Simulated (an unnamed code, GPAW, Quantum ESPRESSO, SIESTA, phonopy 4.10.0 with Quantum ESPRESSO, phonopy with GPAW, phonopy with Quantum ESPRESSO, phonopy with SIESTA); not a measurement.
# CaS (Oldhamite): phonons from several programs

Wanted: supercells of CaS (Oldhamite) of one size, with several sources of forces.

Program: Quantum ESPRESSO 7.5. Level of theory: DFT LDA, scalar-relativistic, plane waves, JTH PAW pseudopotentials (first level). Results are calculated unless marked as measured.

The database entry behind the starting cell differs from later determinations by our own check (0.1 to 0.3 % short, probably kX units), so it need not match the best structure at ambient conditions.

**1. Starting point**

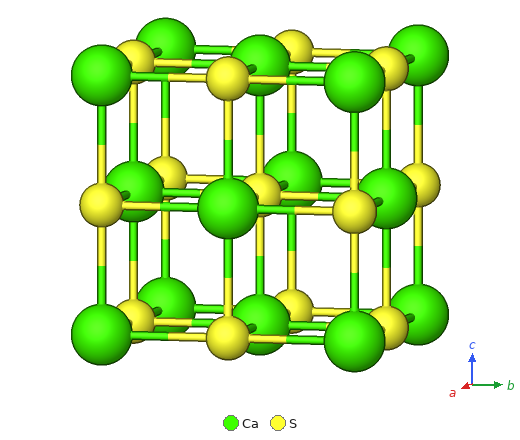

The starting structure, seen slightly off an axis (calcium green, sulfur yellow). This picture shows the conventional cell, with its axes. Some periodic images of atoms are drawn too.

**2. A first look**

A cheap run with smearing and empty bands tells whether the crystal has a gap, which sets the smearing width and the k meshes later on.

This step: DFT LDA, scalar-relativistic, plane waves, PAW; PAW set soft_1 (unnamed code).

The input, input.yaml:

```yaml
crystal:
  lattice:
    - [-2.843, 0.0, 2.843]
    - [0.0, 2.843, 2.843]
    - [-2.843, 2.843, 0.0]
  atoms:
    - { symbol: Ca, position: [0.0, 0.0, 0.0] }
    - { symbol: S, position: [0.5, 0.5, 0.5] }
kpoints:
  mp_grid: { grid: [6, 6, 6] }
hamiltonian:
  xc: lda
  pseudopotentials: { kind: paw, paw: { folder: soft_1 }, xc_functional: pbe }
scf:
  occupations: { method: gaussian, width: 0.1 }
output:
  forces: true
  stress: true
  eigenvalues: true
```

The run is started by

```bash
> dft run input.yaml --threads 4 --pin off --max-ram 9216MiB --backend cpu --events-out ev --progress --plain --runs-dir out
```

Numbers of over 12 decimals in the logs are rounded to 6 here.

Log:

```text
Engine: dft, aarch64-unknown-linux-gnu
Pseudopotentials: kind: paw
Pseudopotential: Ca, paw, valence charge 10, recommended cutoff 420 eV (normal), soft_1/Ca.paw
Pseudopotential: S, paw, valence charge 6, recommended cutoff 420 eV (normal), soft_1/S.paw
Functional definition: SPW92
  exchange = slater_x
  correlation = pw_c
Crystal: 2 atoms, lattice volume = 45.958 Å³
Basis set: ecut = 420 eV, 893 PW (Γ)
Bands: 12, of which v1, the nominal top of the filled ones, is band 8 counted from 1 (7 counted from 0)
Symmetry: 48 space group operations
Space group: Fm-3m (ITA 225), of the structure as read, at distance tolerance 3.6e-5 Å
k-points: 16 of 216
Non-local potential: Ca, projectors of the file, l = 0: 3, l = 1: 2, l = 2: 2
Non-local potential: S, projectors of the file, l = 0: 2, l = 1: 2, l = 2: 1
PAW form: soft (Blöchl's): semilocal exchange-correlation on the pseudo side does not see the compensation charge
[...]
E_ewald      = -955.134092
  E_core_change = 0.436364  (= ΣΔE_core)
  E_smearing   = -0.000000  (= −TS)
  E_closure    = 0.000000  (closes the sum)
  Σ components = -2646.665095   (vs F -2646.665095, Δ=0.00e0)
--- Forces (eV/Å), atoms counted from 1 ---
  atom   1  Ca     0.00000000    -0.00000000     0.00000000
  atom   2  S     -0.00000000    -0.00000000     0.00000000
  max |Σ_I F_I| component: 3.73e-30 eV/Å
--- Stress (GPa, compression-positive) ---
       -3.851671      -0.000000       0.000000
        0.000000      -3.851671       0.000000
       -0.000000       0.000000      -3.851671
  P = ⅓ Tr σ = -3.8517 GPa (-38.517 kbar)
--- Band table (eV; the first three rows and the last of 16) ---
  k-point 0: bands = [... 4 lower, -5.5161, 5.8038, 5.8038, 5.8038, 9.7054, 9.7675, 9.7675, 9.7675]
  k-point 1: bands = [... 4 lower, -5.3237, 4.7124, 5.4189, 5.4189, 9.7702, 10.1627, 10.1627, 10.9813]
  k-point 2: bands = [... 4 lower, -4.9054, 3.2294, 4.8397, 4.8397, 10.1384, 11.1034, 11.1034, 12.3026]
  k-point 15: bands = [... 4 lower, -4.7831, 3.6903, 4.3537, 4.3756, 9.2877, 11.5364, 11.5431, 12.1925]
[key lines of the parts left out:]
SCF converged after 7 iterations
Free energy (F): -2646.665095 eV
Fermi energy:    6.872940 eV
```

The job ended after 0.3 s (4 threads of Arm Neoverse V2, shared host; peak memory 0.26 GiB).

Numbers from this step:

```yaml
pressure: -3.852 GPa
gap_on_the_k_mesh: 2.138 eV
volume_per_atom: 22.98 Å³
```

A gap of 2.1 eV opens on this mesh, so the crystal is taken as an insulator; the start stands at -3.9 GPa.

**3. The level's own cell, Quantum ESPRESSO LDA**

A level has its own equilibrium cell, which is sought here; levels that aren't relaxed below take the first one's cell. Plane waves with JTH PAW potentials: the basis doesn't move with the atoms and converges with the cutoff.

This step: DFT LDA, scalar-relativistic, plane waves, JTH PAW pseudopotentials (Quantum ESPRESSO 7.5).

The input, relax.py:

```python
import os
import numpy as np
from ase.io import read, write
from ase.calculators.espresso import Espresso, EspressoProfile
from ase.constraints import FixSymmetry
from ase.optimize import BFGS
from ase.filters import FrechetCellFilter

def calculator(label):
    return Espresso(profile=EspressoProfile(command='mpirun -n 4 pw.x -nk 4', pseudo_dir=os.path.abspath('pseudo')), directory=label,
                    pseudopotentials={'Ca': 'Ca.upf', 'S': 'S.upf'}, kpts=(8, 8, 8),
                    input_data=dict(ecutwfc=54.0, ecutrho=270.0, occupations='smearing', smearing='gaussian', degauss=0.002, conv_thr=1e-10,
                                    mixing_beta=0.7, electron_maxstep=200, tprnfor=True, tstress=True))

atoms = read('POSCAR')
atoms.set_constraint(FixSymmetry(atoms, symprec=1e-3))
atoms.calc = calculator('relax')
opt = BFGS(FrechetCellFilter(atoms), trajectory='relax.traj')
if not opt.run(fmax=0.002, steps=80):
    raise RuntimeError('relaxation not converged')
print('cell', atoms.cell.cellpar().round(4), 'volume per atom', round(atoms.get_volume() / len(atoms), 4))
```

The input, POSCAR:

```
Ca S 
 1.0000000000000000
    -2.8430000000000000    0.0000000000000000    2.8430000000000000
     0.0000000000000000    2.8430000000000000    2.8430000000000000
    -2.8430000000000000    2.8430000000000000    0.0000000000000000
 Ca  S  
   1   1
Direct
 -0.0000000000000000  0.0000000000000000 -0.0000000000000000
  0.5000000000000000  0.5000000000000000  0.5000000000000000
```

The run is started by

```bash
> python relax.py
```

Log:

```text
[clock times left out]
Step          Energy          fmax
BFGS:    0    -2644.106053        0.556848
BFGS:    1    -2644.118066        0.461639
BFGS:    2    -2644.142535        0.037503
BFGS:    3    -2644.142747        0.002253
BFGS:    4    -2644.142737        0.000040
cell [ 3.9335  3.9335  3.9335 60.     60.     60.    ] volume per atom 21.518
```

Relaxation path:

| step | energy less that of the first step (eV) | volume (Å³) |
| --- | --- | --- |
| 1 | 0.0000 | 45.96 |
| 2 | -0.0120 | 45.41 |
| 3 | -0.0365 | 42.86 |
| 4 | -0.0367 | 43.05 |
| 5 | -0.0367 | 43.04 |

| conventional cell, symmetrised | before | after | change |
| --- | --- | --- | --- |
| a (Å) | 5.686 | 5.563 | -2.2 % |
| b (Å) | 5.686 | 5.563 | -2.2 % |
| c (Å) | 5.686 | 5.563 | -2.2 % |
| volume (Å³/atom) | 22.98 | 21.52 | -6.4 % |

Final coordinates:

```cif
data_structure
_symmetry_space_group_name_H-M 'P 1'
_symmetry_Int_Tables_number 1
_cell_length_a 3.9335
_cell_length_b 3.9335
_cell_length_c 3.9335
_cell_angle_alpha 60.000
_cell_angle_beta 60.000
_cell_angle_gamma 60.000
_cell_volume 43.04
loop_
_atom_site_label
_atom_site_type_symbol
_atom_site_fract_x
_atom_site_fract_y
_atom_site_fract_z
_atom_site_occupancy
Ca1 Ca 0.00000 0.00000 0.00000 1
S2 S 0.50000 0.50000 0.50000 1
```

Numbers from this step:

* volume per atom: 21.52 Å³

The cutoff is raised for this step, since the stress converges more slowly than the forces and a low one would shrink the cell.

**4. Forces on displaced supercells, Quantum ESPRESSO LDA (own cell)**

Moving one atom of a 2×2×2 supercell by 0.01 Å and reading all forces gives a row of force constants; symmetry keeps the number of cells small.

The input, forces.py:

```python
import os
import numpy as np
from ase.io import read, write
from ase.calculators.espresso import Espresso, EspressoProfile
from glob import glob

def calculator(label):
    return Espresso(profile=EspressoProfile(command='mpirun -n 4 pw.x -nk 4', pseudo_dir=os.path.abspath('pseudo')), directory=label,
                    pseudopotentials={'Ca': 'Ca.upf', 'S': 'S.upf'}, kpts=(4, 4, 4),
                    input_data=dict(ecutwfc=40.0, ecutrho=200.0, occupations='smearing', smearing='gaussian', degauss=0.002, conv_thr=1e-10,
                                    mixing_beta=0.7, electron_maxstep=200, tprnfor=True, tstress=False))

forces = []
for name in sorted(glob('POSCAR-*')):
    atoms = read(name, format='vasp')
    atoms.calc = calculator(name.replace('POSCAR', 'disp'))
    forces.append(atoms.get_forces())
    print(name, 'energy', round(atoms.get_potential_energy(), 6), 'eV  largest force', round(float(abs(forces[-1]).max()), 5), 'eV/A', flush=True)
np.save('forces.npy', np.array(forces))
```

The input, POSCAR:

```
Ca S 
 1.0000000000000000
    -2.7814259999999997    0.0000000000000000    2.7814259999999997
     0.0000000000000000    2.7814259999999988    2.7814260000000002
    -2.7814259999999997    2.7814259999999984    0.0000000000000000
 Ca  S  
   1   1
Direct
 -0.0000000000000000  0.0000000000000000  0.0000000000000000
  0.4999999999999999  0.5000000000000000  0.5000000000000001
```

The input, displace.py:

```python
import phonopy
from phonopy.interface.calculator import read_crystal_structure, write_supercells_with_displacements

cell, info = read_crystal_structure('POSCAR', interface_mode='vasp')
ph = phonopy.Phonopy(cell, supercell_matrix=[2, 2, 2], primitive_matrix='P')
ph.generate_displacements(distance=0.01)
write_supercells_with_displacements('vasp', ph.supercell, ph.supercells_with_displacements)
ph.save('phonopy_disp.yaml')
print(len(ph.supercells_with_displacements), 'displaced supercells of', len(ph.supercell), 'atoms')
```

The run is started by

```bash
> python displace.py
> python forces.py
```

Log:

```text
POSCAR-001 energy -21153.111423 eV  largest force 0.04281 eV/A
POSCAR-002 energy -21153.111434 eV  largest force 0.04124 eV/A
```

Hardware: 4 MPI ranks.

The largest force component is 0.043 eV/Å. The forces are taken at 40 Ry, well under the cutoff of the relaxation, so they carry a larger basis error.

**5. Force constants by phonopy, Quantum ESPRESSO LDA (own cell)**

Forces over shifts give the constants, symmetry fills in the rest, and the drift of the forces is removed so that the acoustic modes vanish at Γ. Only wavevectors that fit the supercell are exact.

The input, phonons.py:

```python
import numpy as np
import phonopy

ph = phonopy.load('phonopy_disp.yaml', produce_fc=False, is_nac=False)
f = np.load('forces.npy')
ph.forces = f - f.mean(axis=1, keepdims=True)
ph.produce_force_constants()
ph.symmetrize_force_constants()
ph.run_mesh([2, 2, 2], is_gamma_center=True)
for q, w, x in zip(ph.mesh.qpoints, ph.mesh.weights, ph.mesh.frequencies):
    print('q', np.round(q, 4), 'weight', w, 'THz', np.round(x, 3))
ph.run_mesh([15, 15, 15], is_gamma_center=True)
ph.run_thermal_properties(temperatures=[100, 300], cutoff_frequency=0.05)
for t, F, S, C in zip(*ph.thermal_properties.thermal_properties):
    print(f'T {t:.0f} K  F {F:.3f} kJ/mol  S {S:.3f} J/K/mol  Cv {C:.3f} J/K/mol')
```

The run is started by

```bash
> python phonons.py
```

Log:

```text
q [0. 0. 0.] weight 1 THz [-0.    -0.     0.     7.283  7.283  7.283]
q [-0.5  0.   0. ] weight 4 THz [5.202 5.202 6.276 6.276 8.159 8.532]
q [-0.5 -0.5  0. ] weight 3 THz [3.66  3.66  5.545 7.516 7.516 8.022]
T 100 K  F 7.017 kJ/mol  S 12.978 J/K/mol  Cv 25.511 J/K/mol
T 300 K  F -0.128 kJ/mol  S 54.548 J/K/mol  Cv 45.808 J/K/mol
```

Numbers from this step:

```
share of modes beyond 3i cm⁻¹ on the dense interpolated mesh       : 0
mean frequency                                                     : 206.1 cm⁻¹
Debye temperature (second moment)                                  : 395 K
logarithmic mean frequency                                         : 198 cm⁻¹
lowest frequency on the path                                       : 0 cm⁻¹
highest optical zone-centre mode (no LO-TO term)                   : 242.9 cm⁻¹
lowest optical zone-centre mode                                    : 242.9 cm⁻¹
lowest mode on the q mesh (acoustic ones at the zone centre apart) : 122.1 cm⁻¹
zero-point energy per atom                                         : 38.33 meV
heat capacity at 300 K                                             : 22.91 J/(mol atoms K)
vibrational entropy at 300 K                                       : 27.29 J/(mol atoms K)
```

No LO-TO term; unit eigenvectors of the mass-weighted matrix. The modes at Γ (shares of kinetic energy by element, %):

| mode | frequency (cm⁻¹) | symmetry | Ca % | S % |
| --- | --- | --- | --- | --- |
| 1 | 0.0 | T1u | 56 | 44 |
| 2 | 0.0 | T1u | 56 | 44 |
| 3 | 0.0 | T1u | 56 | 44 |
| 4 | 242.9 | T1u | 44 | 56 |
| 5 | 242.9 | T1u | 44 | 56 |
| 6 | 242.9 | T1u | 44 | 56 |

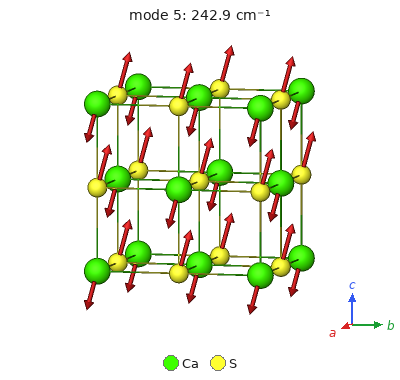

Displacement patterns of mode 5 at Γ; arrows are exaggerated. Some periodic images of atoms are drawn too.

Frequencies (cm⁻¹) at each irreducible wavevector; negative means imaginary. Frequencies by wavevector:

| q (fractions) | star | mode 1 | mode 2 | mode 3 | mode 4 | mode 5 | mode 6 |
| --- | --- | --- | --- | --- | --- | --- | --- |
| 0 0 0 | 1 | 0 | 0 | 0 | 242.9 | 242.9 | 242.9 |
| -0.5 0 0 | 4 | 173.5 | 173.5 | 209.3 | 209.3 | 272.2 | 284.6 |
| -0.5 -0.5 0 | 3 | 122.1 | 122.1 | 185 | 250.7 | 250.7 | 267.6 |

Phonopy, no LO-TO term. The phonon branches at the labelled points (cm⁻¹):

| point | branch 1 | branch 2 | branch 3 | branch 4 | branch 5 | branch 6 |
| --- | --- | --- | --- | --- | --- | --- |
| Γ | 0 | 0 | 0 | 243 | 243 | 243 |
| X | 122 | 122 | 185 | 251 | 251 | 268 |
| U | 142 | 180 | 186 | 232 | 258 | 269 |
| jump to K | 142 | 180 | 186 | 232 | 258 | 269 |
| Γ | 0 | 0 | 0 | 243 | 243 | 243 |
| L | 174 | 174 | 209 | 209 | 272 | 285 |
| W | 168 | 168 | 196 | 216 | 265 | 265 |
| X | 122 | 122 | 185 | 251 | 251 | 268 |

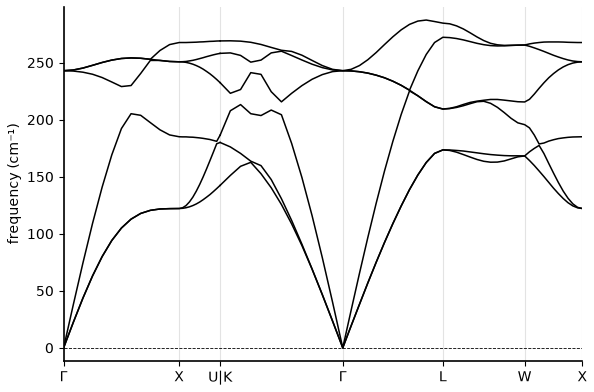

Phonon branches along the path.

The phonon density of states has structure finer than the step of the table below, so its rows give means over 25 cm⁻¹, whole bins alone (the curve runs from -10 to 306 cm⁻¹). Peaks (cm⁻¹: height): Ca 170.8: 0.0341, 202.6: 0.0174, 266.2: 0.0334; S 158.9: 0.0106, 206.6: 0.0292, 266.2: 0.0535.

Phonopy on the run's constants, 17x17x17 mesh, Gaussian sigma 2.3 cm-1. Table of phonon density of states by wavenumber; means over each step; values in 1/cm⁻¹/cell:

| wavenumber (cm⁻¹) | Ca | S |
| --- | --- | --- |
| 25 | 1.3e-4 | 1.0e-4 |
| 50 | 5.3e-4 | 4.2e-4 |
| 75 | 0.00150 | 0.00113 |
| 100 | 0.00370 | 0.00261 |
| 125 | 0.0111 | 0.00709 |
| 150 | 0.0221 | 0.00963 |
| 175 | 0.0213 | 0.00672 |
| 200 | 0.0113 | 0.0171 |
| 225 | 0.0104 | 0.0228 |
| 250 | 0.0212 | 0.0323 |
| 275 | 0.0166 | 0.0200 |

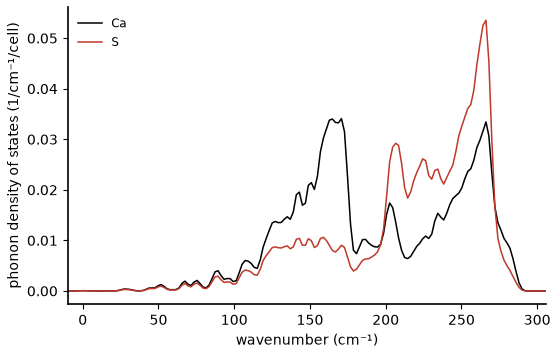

Phonon density of states, plotted against wavenumber.

Harmonic thermodynamic functions per atom, summed by phonopy over a mesh off the zone centre; melting is ignored. Thermodynamic functions:

| T (K) | F_vib (meV/atom) | S (J/mol-atom/K) | C_V (J/mol-atom/K) |
| --- | --- | --- | --- |
| 0 | 38.33 | 0 | 0 |
| 50 | 38.2 | 1.101 | 3.496 |
| 100 | 36.35 | 6.5 | 12.76 |
| 200 | 23.21 | 18.4 | 20.68 |
| 300 | -0.7 | 27.29 | 22.91 |
| 400 | -32.61 | 34.01 | 23.77 |
| 500 | -70.73 | 39.37 | 24.18 |
| 600 | -113.9 | 43.8 | 24.41 |
| 700 | -161.3 | 47.57 | 24.55 |
| 800 | -212.3 | 50.86 | 24.64 |
| 900 | -266.6 | 53.76 | 24.7 |
| 1000 | -323.7 | 56.37 | 24.75 |

The lowest mode on the 2×2×2 mesh, acoustic ones at Γ apart, lies at 122 cm⁻¹.

**6. The level's own cell, GPAW LDA**

A level has its own equilibrium cell, which is sought here; levels that aren't relaxed below take the first one's cell. Plane waves don't move with the atoms and converge with the cutoff; the PAW setups add fixed atomic parts.

This step: DFT LDA, scalar-relativistic, plane waves, GPAW PAW setups (GPAW 26.7.0).

The input, relax.py:

```python
import os
import numpy as np
from ase.io import read, write
from gpaw import GPAW, PW, FermiDirac
from ase.constraints import FixSymmetry
from ase.optimize import BFGS
from ase.filters import FrechetCellFilter

def calculator(label):
    return GPAW(mode=PW(650), xc='LDA', kpts={'size': (8, 8, 8), 'gamma': True}, occupations=FermiDirac(0.01),
                convergence={'forces': 1e-4, 'density': 1e-7}, maxiter=200, txt=label + '.txt')

atoms = read('POSCAR')
atoms.set_constraint(FixSymmetry(atoms, symprec=1e-3))
atoms.calc = calculator('relax')
opt = BFGS(FrechetCellFilter(atoms), trajectory='relax.traj')
if not opt.run(fmax=0.002, steps=80):
    raise RuntimeError('relaxation not converged')
print('cell', atoms.cell.cellpar().round(4), 'volume per atom', round(atoms.get_volume() / len(atoms), 4))
```

POSCAR is that of step 4.

The run is started by

```bash
> mpirun -n 4 gpaw python relax.py
```

Log:

```text
[clock times left out]
Step          Energy          fmax
BFGS:    0      -11.542347        0.058786
BFGS:    1      -11.542506        0.047120
BFGS:    2      -11.542839        0.000330
cell [ 3.9419  3.9419  3.9419 60.     60.     60.    ] volume per atom 21.6551
cell [ 3.9419  3.9419  3.9419 60.     60.     60.    ] volume per atom 21.6551
cell [ 3.9419  3.9419  3.9419 60.     60.     60.    ] volume per atom 21.6551
cell [ 3.9419  3.9419  3.9419 60.     60.     60.    ] volume per atom 21.6551
```

The steps of the relaxation:

| step | energy less that of the first step (eV) | volume (Å³) |
| --- | --- | --- |
| 1 | 0.0000 | 43.04 |
| 2 | -0.0002 | 43.09 |
| 3 | -0.0005 | 43.31 |

| conventional cell, symmetrised | before | after | change |
| --- | --- | --- | --- |
| a (Å) | 5.563 | 5.575 | +0.2 % |
| b (Å) | 5.563 | 5.575 | +0.2 % |
| c (Å) | 5.563 | 5.575 | +0.2 % |
| volume (Å³/atom) | 21.52 | 21.66 | +0.6 % |

The relaxed structure:

```
CELL_PARAMETERS angstrom
-2.78732 0.00000 2.78732
0.00000 2.78732 2.78732
-2.78732 2.78732 0.00000
ATOMIC_POSITIONS crystal
Ca 0.00000 0.00000 0.00000
S 0.50000 0.50000 0.50000
```

Worked out from the results:

- volume per atom: 21.66 Å³

Its volume is 0.6 % above that of the first level. The cutoff is raised for this step, since the stress converges more slowly than the forces and a low one would shrink the cell.

**7. Forces on displaced supercells, GPAW LDA (own cell)**

The input, forces.py:

```python
import os
import numpy as np
from ase.io import read, write
from gpaw import GPAW, PW, FermiDirac
from glob import glob
from ase.parallel import parprint, world

def calculator(label):
    return GPAW(mode=PW(500), xc='LDA', kpts={'size': (4, 4, 4), 'gamma': True}, occupations=FermiDirac(0.01),
                convergence={'forces': 1e-4, 'density': 1e-7}, maxiter=200, txt=label + '.txt')

forces = []
for name in sorted(glob('POSCAR-*')):
    atoms = read(name, format='vasp')
    atoms.calc = calculator(name.replace('POSCAR', 'disp'))
    forces.append(atoms.get_forces())
    parprint(name, 'energy', round(atoms.get_potential_energy(), 6), 'eV  largest force', round(float(abs(forces[-1]).max()), 5), 'eV/A', flush=True)
if world.rank == 0:
    np.save('forces.npy', np.array(forces))
```

The input, POSCAR:

```
Ca S 
 1.0000000000000000
    -2.7873174000000014    0.0000000000000000    2.7873173999999992
     0.0000000000000000    2.7873174000000005    2.7873174000000005
    -2.7873174000000014    2.7873173999999992    0.0000000000000000
 Ca  S  
   1   1
Direct
 -0.0000000000000000  0.0000000000000000 -0.0000000000000000
  0.5000000000000000  0.5000000000000001  0.5000000000000000
```

displace.py is that of step 4.

The run is started by

```bash
> python displace.py
> mpirun -n 4 gpaw python forces.py
```

Log:

```text
POSCAR-001 energy -92.264678 eV  largest force 0.04271 eV/A
POSCAR-002 energy -92.264689 eV  largest force 0.04114 eV/A
```

Numbers from this step:

```
net force left over, by displaced cell : 0, 0 eV/Å
```

The largest force component is 0.043 eV/Å.

(Part 1 of 2 ends here.)

[Host names and launcher messages were left out of these logs when they were recorded.]

[Logs are printed without paths, hosts, clocks, repeated set-up lines and the standing remarks that a program may print on its own settings, such as how far it seeks lower states.]

[Hosts, paths, dates, database ids (printed as entryN), source tags and the programs' standing remarks are cut or masked in the printed files.]
